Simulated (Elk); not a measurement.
## HfCo: spin-resolved bands and density of states

Wanted: the exchange-split electronic structure of HfCo.

Calculated with Elk 11.2.3 (patched build); PBE; all-electron APW+lo, Dirac cores, scalar-relativistic bands.

## 1. The structure

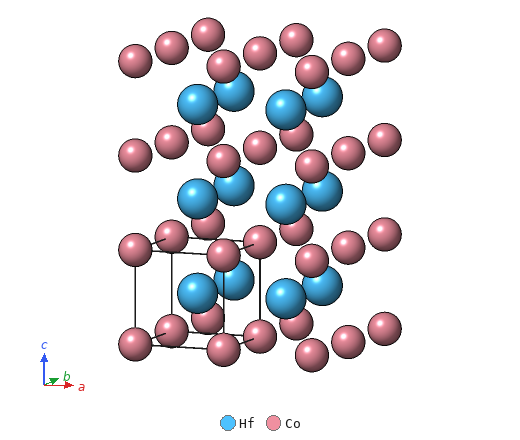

The cell as given, slightly off an axis (hafnium blue, cobalt pink). 2×2×3 cells are drawn. Some periodic images of atoms are drawn too.

## 2. The magnetic state

Bands and densities of states are read from a converged potential, so the magnetic state comes first.

This is the lowest of the starts that converged (ferro +).

The last three numbers of an atom's line are a seed field in its sphere. It points against the wanted moment and shrinks by the factor reducebf each loop.

File elk.in:

```
tasks
  0
  33
  73

xctype
  20

rgkmax
  7.0

nempty
  14

swidth
  0.005

reducebf
  0.5

epsengy
  1e-05

maxscl
  100

lmaxi
  3

lmaxapw
  6

lmaxo
  4

nrmtscf
  0.5

stype
  0

spinpol
  .true.

sppath
  './'

avec
  5.97909345832 0.00000000000 0.00000000000
  0.00000000000 5.97909345832 0.00000000000
  0.00000000000 0.00000000000 5.97909345832

atoms
  2
  'Hf.in'
  1
  0.5000000000 0.5000000000 0.5000000000   0.000000 0.000000 0.000000
  'Co.in'
  1
  0.0000000000 0.0000000000 0.0000000000   0.000000 0.000000 -0.150000

ngridk
  8 8 8

plot3d
  0 0 0
  1 0 0
  0 1 0
  0 0 1
  16 16 16
```

Run with:

```console
> OMP_NUM_THREADS=2 elk
```

Numbers of over 12 decimals in the logs are rounded to 6 here.

The program printed:

```text
Warning(gndstate): core states of species 2 leak from the muffin-tin :   0.5148610024E-03

--- INFO.OUT ---
┌─────────────────────────┐
│ Elk code version 11.2.3 │
└─────────────────────────┘

All units are atomic (Hartree, Bohr, etc.)

┌─────────────────────────────────────────────────┐
│ Ground-state run starting from atomic densities │
└─────────────────────────────────────────────────┘

Lattice vectors :
   5.979093458       0.000000000       0.000000000
   0.000000000       5.979093458       0.000000000
   0.000000000       0.000000000       5.979093458

Species : 1 (Hf)
 parameters loaded from : Hf.in
 name : hafnium
 nuclear charge    :   -72.00000000
 electronic charge :    72.00000000
 atomic mass :    325367.3659
 muffin-tin radius :    2.761255984
 number of radial points in muffin-tin :    349
 inner part over the whole radius :   0.9929157764E-02
 number on inner part of muffin-tin    :    246
 approximate nuclear radius :   0.1000320365E-03
 number of mesh points to nuclear radius :    121
 atomic positions (lattice), magnetic fields (Cartesian) :
  1 :   0.00000000  0.00000000  0.00000000    0.00000000  0.00000000  0.00000000

Species : 2 (Co)
 parameters loaded from : Co.in
 name : cobalt
 nuclear charge    :   -27.00000000
 electronic charge :    27.00000000
 atomic mass :    107428.6517
 muffin-tin radius :    2.366790843
 number of radial points in muffin-tin :    249
 inner part over the whole radius :   0.9674941302E-02
 number on inner part of muffin-tin    :    172
 approximate nuclear radius :   0.7243775530E-04
 number of mesh points to nuclear radius :     76
 atomic positions (lattice), magnetic fields (Cartesian) :
  1 :   0.50000000  0.50000000  0.50000000    0.00000000  0.00000000 -0.15000000

Total number of atoms per unit cell :    2
Total muffin-tin volume :    143.7230110
 ratio of muffin-tin to unit cell volume :   0.6723885069

Spin treatment :
 spin-polarised
 global magnetic field (Cartesian) :    0.000000000       0.000000000       0.000000000
 collinear magnetisation in z-direction

Number of Bravais lattice symmetries :   48
Number of crystal symmetries         :   48
Crystal has inversion symmetry
Real symmetric eigensolver will be used

k-point grid :      8     8     8
k-point offset :    0.000000000       0.000000000       0.000000000
k-point set is reduced with full crystal symmetry group
Total number of k-points :       35

Muffin-tin radius times maximum |G+k| :    7.000000000
 using average radius
Maximum |G+k| for APW functions       :    2.730084275
Maximum (1/2)|G+k|²                   :    3.726680073
Maximum |G| for potential and density :    12.00000000
Constant for pseudocharge density :    8
 order of it for each species :   13  13
 order of it for pair densities of each species (exact exchange by exxq0 0: 13) :   11   8
Radial integration step length :    1

G-vector grid sizes :     24    24    24
Number of G-vectors :     6235

Maximum angular momentum used for
 APW functions            :    6
 outer part of muffin-tin :    4
 inner part of muffin-tin :    3

Number of empty states         :     28
Total number of valence states :     98
Total number of core states    :     58

Third-order local-orbitals added for an l without core states : T
Total number of local-orbitals :     56

Exchange-correlation functional :     20     0     0
 Perdew-Burke-Ernzerhof, Phys. Rev. Lett. 77, 3865 (1996)
 gradient requirement :    1
 generalised gradient approximation (GGA)

Smearing type :    0
 Gaussian
Smearing width :   0.5000000000E-02
Effective electronic temperature (K) :    1578.875124

Mixing type :    3
 Broyden mixing, J. Phys. A: Math. Gen. 17, L317 (1984)

Kohn-Sham potential initialised from atomic data

┌──────────────────────────────┐
│ Self-consistent loop started │
└──────────────────────────────┘

┌─────────────────┐
│ Loop number : 1 │
└─────────────────┘

Energies :
 Fermi                       :     0.205093
 sum of occupied eigenvalues :     -10041.817843322
 electron kinetic            :      18302.602234209
 core electron kinetic       :      17628.986321090
 Coulomb                     :     -34424.097577119
 Coulomb potential           :     -27860.880850699
 nuclear-nuclear             :     -1663.7026323887
 electron-nuclear            :     -37702.469323363
 Hartree                     :      4942.0743786335
 Madelung                    :     -20493.657151769
 xc potential                :     -483.47557765116
 xc effective B-field        :    -0.28954009138171E-01
 external B-field            :      0.000000
 exchange                    :     -364.30524026364
 correlation                 :     -5.611173
 electron entropic           :    -0.41658650564510E-03
 total energy                :     -16491.412172612
 (external B-field energy excluded from total)

Density of states at Fermi energy :    33.32692045
 (states/Hartree/unit cell)

Estimated indirect band gap :   0.5531962609E-03
 from k-point 25 to k-point 34
Estimated direct band gap   :   0.6805294281E-02
 at k-point 25

Charges :
 core                        :    58.00000000
 valence                     :    41.00000000
 interstitial                :    2.175501942
 muffin-tins (core leakage)
  species : 1 (Hf)
   atom 1                    :    69.85568059     ( -0.6738203047E-04)
  species : 2 (Co)
   atom 1                    :    26.96881747     (  0.5137387117E-03)
 total in muffin-tins        :    96.82449806
 total calculated charge     :    98.99418160
 total charge                :    99.00000000
 error                       :   0.5818404383E-02

Moments :
 interstitial                :  -0.1028256408
 muffin-tins
  species : 1 (Hf)
   atom 1                    :  -0.1572019437
  species : 2 (Co)
   atom 1                    :    1.078150927
 total in muffin-tins        :   0.9209489829
 total moment                :   0.8181233421

[... earlier loops left out ...]

┌──────────────────┐
│ Loop number : 23 │
└──────────────────┘

Energies :
 Fermi                       :     0.339071
 sum of occupied eigenvalues :     -10034.921826317
 electron kinetic            :      18303.203945069
 core electron kinetic       :      17629.005062694
 Coulomb                     :     -34424.903298234
 Coulomb potential           :     -27855.159323558
 nuclear-nuclear             :     -1663.7026323887
 electron-nuclear            :     -37709.883795768
 Hartree                     :      4948.6831299225
 Madelung                    :     -20497.323636455
 xc potential                :     -482.93997878358
 xc effective B-field        :    -0.26469131066002E-01
 external B-field            :      0.000000
 exchange                    :     -364.02133266372
 correlation                 :     -5.614500
 electron entropic           :    -0.48827019113759E-03
 total energy                :     -16491.335674529
 (external B-field energy excluded from total)

Density of states at Fermi energy :    39.06161529
 (states/Hartree/unit cell)

Estimated indirect band gap :   0.1316522379E-02
 from k-point 35 to k-point 33
Estimated direct band gap   :   0.1784829085E-02
 at k-point 35

Charges :
 core                        :    58.00000000
 valence                     :    41.00000000
 interstitial                :    2.297070007
 muffin-tins (core leakage)
  species : 1 (Hf)
   atom 1                    :    70.47119603     ( -0.6741447748E-04)
  species : 2 (Co)
   atom 1                    :    26.23173396     (  0.5148610024E-03)
 total in muffin-tins        :    96.70292999
 total calculated charge     :    98.99503763
 total charge                :    99.00000000
 error                       :   0.4962370205E-02

Moments :
 interstitial                :  -0.4712096066E-01
 muffin-tins
  species : 1 (Hf)
   atom 1                    :  -0.8869727512E-01
  species : 2 (Co)
   atom 1                    :    1.009500713
 total in muffin-tins        :   0.9208034377
 total moment                :   0.8736824770

┌──────────────────────────────┐
│ Self-consistent loop stopped │
└──────────────────────────────┘

Warning : core states of species 2 leak from the muffin-tin :   0.5148610024E-03

Wrote STATE.OUT
```

Run time: 22 s. Hardware: 2 threads of Arm Neoverse V2, shared host; peak memory 0.07 GiB.

Spin moment in the muffin-tin sphere by atom:

```tsv
atom	spin moment in the muffin-tin sphere (μB)
Hf1	-0.09
Co2	1.01
```

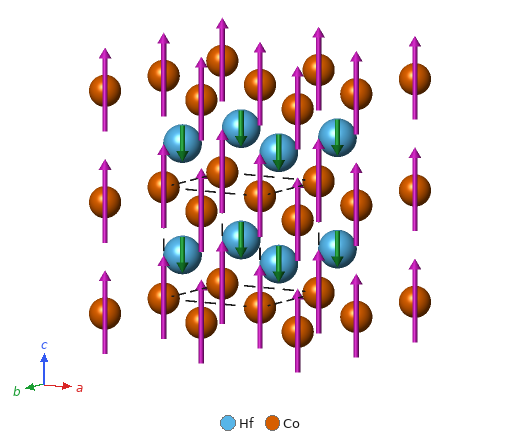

Spin moment in the muffin-tin sphere as arrows, the longest 1.01 μB. Up and down stand for the sign. Arrows give size and sign along the axis of quantisation, drawn up and down the page. Each arrow also spans its atom, so small moments look longer than they are. The two directions have two colours. 2×2×2 cells are drawn. Some periodic images of atoms are drawn too.

This step gave:

| Property | Result |
| --- | --- |
| density of states at the Fermi level | 1.435 states/eV/cell |
| moment between the spheres | -0.04712 μB |
| magnetization | 0.8737 μB |
| final state | ferromagnetic |

## 3. Bands and density of states

The potential is kept. Point names follow a standard table for this cell's lattice and can differ from other conventions. The density of states is interpolated from the levels on the mesh (so its value at the Fermi level can differ from the smeared one of the ground-state run), and the bands are solved anew along a path of special points.

elk.in: that of step 2 with these lines changed.

```diff
@@ -1,5 +1,5 @@
 tasks
-  0
-  33
-  73
+  10
+  20
+  15
 
@@ -59,3 +59,3 @@
   1
-  0.0000000000 0.0000000000 0.0000000000   0.000000 0.000000 -0.150000
+  0.0000000000 0.0000000000 0.0000000000   0.000000 0.000000 -0.000150
 
@@ -64,7 +64,14 @@
 
-plot3d
-  0 0 0
-  1 0 0
-  0 1 0
-  0 0 1
-  16 16 16
+wplot
+  300 60 1
+  -0.35000 0.25000
+
+plot1d
+  7 84
+  0.00000000 0.00000000 0.00000000
+  0.00000000 0.50000000 0.00000000
+  0.50000000 0.50000000 0.00000000
+  0.00000000 0.00000000 0.00000000
+  0.50000000 0.50000000 0.50000000
+  0.00000000 0.50000000 0.00000000
+  0.50000000 0.50000000 0.50000000
```

Run with:

```console
> OMP_NUM_THREADS=2 elk
```

The program printed:

```text
┌─────────────────────────────────┐
│ Elk code version 11.2.3 started │
└─────────────────────────────────┘

Info(readinput): the functional depends on the density's gradient
 twice the muffin-tin radial points are taken where nrmtscf is not given

┌───────────────────┐
│ Current task : 10 │
└───────────────────┘
Info(checkmt): changed muffin-tin radius of species 1 (Hf) from   2.8000 to   2.7613
Info(checkmt): changed muffin-tin radius of species 2 (Co) from   2.4000 to   2.3668

Info(findsymcrys): atomic basis shift (lattice) :
  0.5000000000      0.5000000000      0.5000000000
See GEOMETRY.OUT for new atomic positions

Info(writedos):
 Total density of states written to TDOS.OUT

 Partial density of states written to PDOS_Sss_Aaaaa.OUT
 for all species and atoms

 Spin-quantisation axis :    0.000000000       0.000000000       1.000000000

 Eigenvalues of a random matrix symmetrised with the site
 symmetries in the Yₗₘ basis written to ELMIREP.OUT for all
 species and atoms. Degenerate eigenvalues correspond to
 irreducible representations of each site symmetry group

 Interstitial density of states written to IDOS.OUT

 Fermi energy is at zero in plots

 DOS units are states/Hartree/unit cell

┌───────────────────┐
│ Current task : 20 │
└───────────────────┘

Info(bandstr):
 Band structure plot written to BAND.OUT

 Fermi energy is at zero in plot

 Vertex location lines written to BANDLINES.OUT

┌───────────────────┐
│ Current task : 15 │
└───────────────────┘

Info(writelsj):
 muffin-tin L, S and J expectation values written to LSJ.OUT

┌──────────────────┐
│ Elk code stopped │
└──────────────────┘
```

The job ended after 10 s (2 threads; peak memory 0.08 GiB; 21 s of CPU time).

Electronic bands along the path, in eV, zero at the Fermi level; # counts the bands kept:

```tsv
point	up #6	up #7	up #8	up #9	down #5	down #6	down #7	down #8
Γ	-1.76	0.75	0.77	5.30	-1.09	-1.06	1.39	1.41
X	-1.48	-0.84	-0.55	1.52	-1.10	-0.76	-0.71	0.34
M	-1.01	0.70	0.70	1.45	-0.05	0.21	0.69	0.69
Γ	-1.76	0.75	0.77	5.30	-1.09	-1.06	1.39	1.41
R	-2.35	-1.46	-1.41	4.61	-1.75	-1.73	0.00	0.05
X	-1.48	-0.84	-0.55	1.52	-1.10	-0.76	-0.71	0.34
R	-2.35	-1.46	-1.41	4.61	-1.75	-1.73	0.00	0.05
```

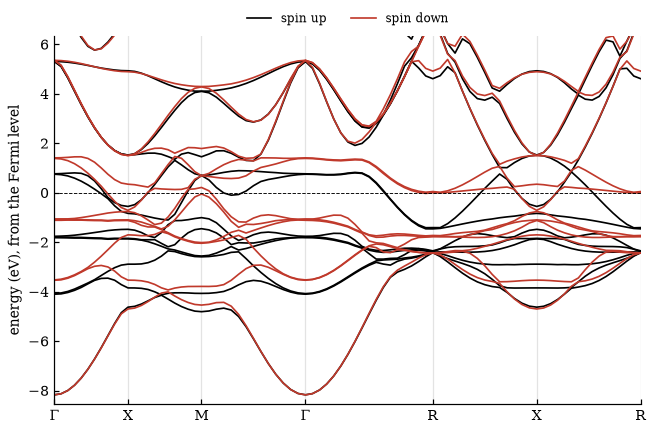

Electronic bands along the path; the two colours are the two spins.

The density of states has structure finer than the step of the table below, so its rows give means over 1 eV, whole bins alone (the curve runs from -9.52 to 6.75 eV). Peaks (eV: height): up -3.5: 2.02, -2.5: 2.37, -2.0: 4.96, 0.7: 1.99; down -2.0: 2.99, -1.3: 4.32, 0.4: 1.73, 1.1: 2.01; Hf1 d up 0.7: 0.787, 1.6: 0.803, 2.7: 0.558, 4.2: 1.06; Hf1 d down 1.1: 0.680, 1.7: 0.783, 2.7: 0.556, 4.4: 1.08; Co2 d up -3.5: 1.07, -2.0: 4.01.

Table of density of states by energy, zero at the Fermi level; means over each step; values in states/eV/cell:

```tsv
energy (eV)	up	down	Hf1 d up	Hf1 d down	Co2 d up	Co2 d down
-9	0	0	0	0	0	0
-8	0.0175	0.0175	2.0e-5	2.0e-5	9.2e-6	9.2e-6
-7	0.0783	0.0774	6.9e-4	7.0e-4	4.3e-4	3.3e-4
-6	0.139	0.136	0.00426	0.00427	0.00344	0.00233
-5	0.352	0.263	0.0414	0.0233	0.0410	0.0142
-4	0.950	0.558	0.160	0.121	0.364	0.0890
-3	1.53	1.03	0.191	0.218	0.991	0.394
-2	2.78	1.90	0.195	0.318	2.18	1.18
-1	0.592	1.96	0.0747	0.147	0.353	1.42
0	0.912	0.780	0.295	0.112	0.307	0.524
1	0.796	1.31	0.343	0.402	0.191	0.620
2	0.767	0.840	0.446	0.441	0.100	0.174
3	0.655	0.643	0.390	0.375	0.0788	0.0976
4	0.915	0.875	0.577	0.535	0.148	0.171
5	0.445	0.525	0.276	0.322	0.0551	0.0828
6	0.0984	0.117	0.0373	0.0420	0.00655	0.0105
```

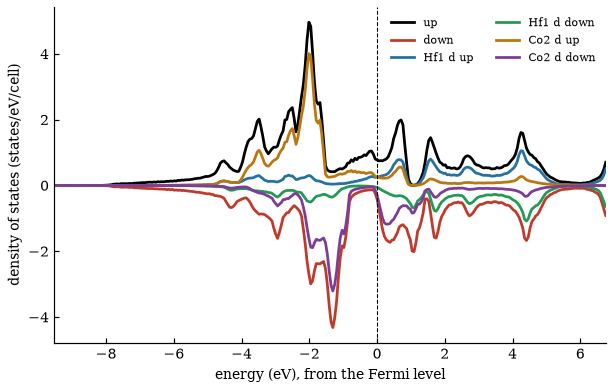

Density of states against energy. Down spins are drawn negative.

## 4. What came out

```yaml
state: ferromagnetic
largest_moment: 1.01 μB
```

In words: Right at the Fermi level (the table gives means over its steps) the density of states is 0.78 states/eV a cell for spin up and 0.42 for spin down. Within the window shown, the centres of the Co2 d states of the two spins lie 0.98 eV apart, a rough measure of the splitting of the spins. The state is the lowest of the starts that converged. These are Kohn–Sham levels without spin–orbit coupling. The smearing is not Fermi–Dirac, so its width is no temperature.

[Logs and program files are shortened in this print: banners, set-up blocks, solver, clock and traceback lines can be left out without a mark of their own.]

[Logs are printed without paths, hosts, clocks, repeated set-up lines and the standing remarks that a program may print on its own settings, such as how far it seeks lower states.]

[Hosts, paths, dates, database ids (printed as entryN), source tags and the programs' standing remarks are cut or masked in the printed files.]

[Where a cell is said to come from a database of computed structures, the database is the Materials Project.]
